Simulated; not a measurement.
## Run report: Os, single-point calculation

The run: single-point calculation of Os (1 atom in the cell). Method and program: DFT PBE, scalar-relativistic, plane waves, PAW, no spin polarisation.

The structure derives from an entry of the Crystallography Open Database. It belongs to a series of runs on one base structure; here: band edges of the strained film's bulk. Figures and captions count atoms from 1; the log counts them from 0 in places.

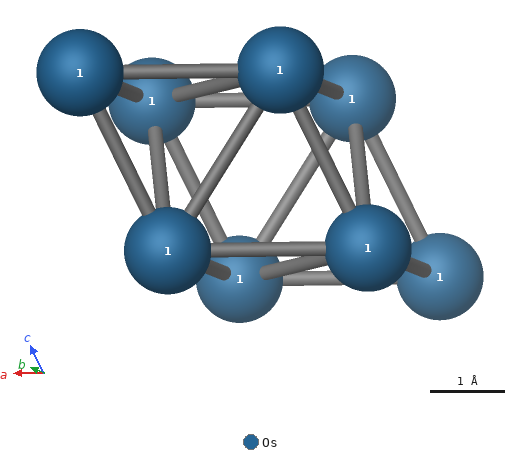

The structure (ball-and-stick view of the reduced cell, seen at an oblique angle; atoms are numbered from 1 in the order of the input). An atom can appear more than once, as a periodic image.

## Key numbers

```csv
quantity,value
outcome,converged
space group (tolerance 0.01 Å),R-3m (166)
electrons treated,16
free energy,−11384.1269 eV
Fermi energy,22.276 eV
gap on the k-point mesh,none (metallic)
pressure,−27.51 GPa
largest force (length of the vector),under 0.001 eV/Å
hardware,"1 thread of Arm Neoverse V2, 24 GiB of memory available, shared host"
wall time,5.9 s
peak memory,0.39 GiB
```

## Notes

Spin–orbit coupling is left out, which matters for Os.

## Input
```yaml
crystal:
  lattice:
    - [2.9076477518, -6.55e-08, -0.0008120922]
    - [-1.4538239326, 2.5180969165, 0.0]
    - [1.4532483227, 0.8390333103, 2.1652776447]
  atoms:
    - { symbol: Os, position: [0.0, 0.0, 0.0] }
basis:
  ecutwfc: 420
kpoints:
  mp_grid: { grid: [12, 12, 17] }
hamiltonian:
  xc: pbe
scf:
  occupations: { method: gaussian, width: 0.1 }
output:
  forces: true
  stress: true
  eigenvalues: true
```

Launched with:
```bash
dft run input.yaml --threads 1 --pin off --max-ram 2560MiB --backend cpu --events-out ev --progress --plain --runs-dir out
```

## The program's output
```
Engine: dft, aarch64-unknown-linux-gnu
Pseudopotentials: kind: paw
Pseudopotential: Os, paw, valence charge 16, recommended cutoff 420 eV (normal), Os.paw
Functional definition: PBE
  parameter kappa = 0.804
  parameter beta = 0.06672455060314922
  exchange = pbe_x(kappa = kappa, mu = beta*pi^2/3)
  correlation = pbe_c(beta = beta)
Crystal: 1 atoms, lattice volume = 15.858 Å³
Basis set: ecut = 420 eV, 319 PW (Γ), exchange–correlation on 40×40×40 points (8 copies of the dense FFT grid, shifted against one another)
Bands: 12, of which v1, the nominal top of the filled ones, is band 8 counted from 1 (7 counted from 0)
Symmetry: 4 space group operations
Space group: C2/m (ITA 12), of the structure as read, at distance tolerance 2.5e-5 Å
k-points: 667 of 2448
Non-local potential: Os, projectors of the file, l = 0: 3, l = 1: 2, l = 2: 2, l = 3: 1
PAW form: soft (Blöchl's): semilocal exchange-correlation on the pseudo side does not see the compensation charge
PAW one-centre angular grid: Os, 590 points (default); XC on 64 Gauss nodes
Initial density: superposition of atomic densities (neutral atoms: chi_scale 0, normalization atom), corrected by the library's trained network
Initial wavefunctions: pseudopotential atomic-orbital guess
Functional: x = pbe(κ = 0.804, μ = 0.2195149727645171), c = pbe(β = 0.06672455060314922)
SCF iter   1: F=—  HF=-11384.126481 eV  |F-HF|=—  |Δ(HF+E_count)|=         —  Δρ=4.89e-3  dr2=1.02e-3  ethr=1.77e-3  ⟨swp⟩=5.0  Hψ=40311  notcnv=0
preconditioner: auto → none  [metal: Δε(μ)=0.005 eV  Ē_g=10.689 eV  σ=0.100 eV  W_gap=0.03  n_scr=6 (ndim 8)  ℏωp=26.4 eV  f_vac=0.000  D(μ)=1.08/eV (n_scr^D=14)  sad-step TF]
SCF iter   2: F=—  HF=-11384.126564 eV  |F-HF|=—  |Δ(HF+E_count)|=   8.28e-5  Δρ=2.76e-3  dr2=3.44e-4  ethr=6.37e-6  ⟨swp⟩=2.0  Hψ=14917  notcnv=0
SCF iter   3: F=—  HF=-11384.126889 eV  |F-HF|=—  |Δ(HF+E_count)|=   3.25e-4  Δρ=3.21e-4  dr2=1.32e-5  ethr=2.15e-6  ⟨swp⟩=2.0  Hψ=10645  notcnv=0
SCF iter   4: F=—  HF=-11384.126883 eV  |F-HF|=—  |Δ(HF+E_count)|=   5.76e-6  Δρ=9.37e-5  dr2=6.42e-7  ethr=8.25e-8  ⟨swp⟩=2.2  Hψ=11339  notcnv=0
iter 5 did not close the SCF: its close was put off for the readings that it lacked (scf_convergence_deferred on its scf_iter line)
SCF iter   5: F=-11384.126883 eV  HF=-11384.126883 eV  |F-HF|=1.93e-8  |Δ(HF+E_count)|=   2.32e-7  Δρ=2.12e-5  dr2=2.57e-8  ethr=4.01e-9  ⟨swp⟩=2.6  Hψ=12486  notcnv=0
SCF iter   6: F=-11384.126883 eV  HF=-11384.126883 eV  |F-HF|=4.57e-10  |Δ(HF+E_count)|=   2.32e-8  Δρ=4.13e-6  dr2=1.18e-9  ethr=1.61e-10  ⟨swp⟩=2.1  Hψ=26638  notcnv=0
SCF 1 converged in 6 iterations: F = -11384.126883 eV  dr2 = 1.18e-9
  greatest PAW one-centre occupation: 1.000 electrons in one spin orbital (limit 2), on the Os atom at site 0 (counted from 0), in its partial waves of l = 0
SCF converged after 6 iterations
Free energy (F): -11384.126883 eV
Harris-Foulkes:  -11384.126883 eV  (|F-HF|=4.57e-10)
Internal energy: -11384.121435 eV  (E = F + TS)
E sigma→0 (E₀):  -11384.124159 eV
Entropy (-TS):   -0.005449 eV (-5.449 meV/atom)
Fermi energy:    22.275575 eV
--- Per-component energies (eV) ---
  E_band       = -117.378408
  E_kinetic    = 558.037662
  E_local      = -910.685124  (includes V_loc(G=0)·N_el)
  E_nonlocal   = -2.678367
  E_hartree    = 364.245245
  E_xc         = -265.050140
  E_vxc        = -281.813593  (∫ρ·V_xc dr)
  E_paw        = -9011.212227  (= ΣΔE_a)
  E_vpaw       = -208.728605  (= ΣTr[D̂ρ^β])
  E_aug_tail   = -0.000059  (compensation charges beyond the density's cutoff)
  E_ewald      = -2116.778426
  E_smearing   = -0.005449  (= −TS)
  E_closure    = 0.000000  (closes the sum)
  Σ components = -11384.126883   (vs F -11384.126883, Δ=0.00e0)
--- Forces (eV/Å), atoms counted from 1 ---
  atom   1  Os     0.00000000     0.00000000     0.00000000
  max |Σ_I F_I| component: 0.00e0 eV/Å
--- Stress (GPa, compression-positive) ---
      -41.223121       0.053956       0.003319
        0.053956     -41.285424       0.001917
        0.003319       0.001916      -0.007089
  P = ⅓ Tr σ = -27.5052 GPa (-275.052 kbar)
--- Band table (eV; the first three rows and the last of 667) ---
  k-point 0: bands = ["-64.0891", "-23.1628", "-23.1612", "-23.0051", "12.4653", "19.1591", "19.1613", "20.7025", "22.3862", "22.3946", "35.6537", "39.9714"]
  k-point 1: bands = ["-64.0863", "-23.1682", "-23.1667", "-23.0357", "12.6312", "19.2632", "19.2656", "20.5624", "22.2907", "22.2989", "35.9708", "40.2485"]
  k-point 2: bands = ["-64.0784", "-23.1839", "-23.1825", "-23.1226", "13.1116", "19.5533", "19.5561", "20.2050", "22.0501", "22.0574", "36.7609", "39.9739"]
  k-point 666: bands = ["-64.0368", "-23.8155", "-23.2157", "-23.1363", "15.5419", "18.9935", "20.4402", "21.6898", "23.6522", "24.5518", "29.5019", "35.7350"]
```
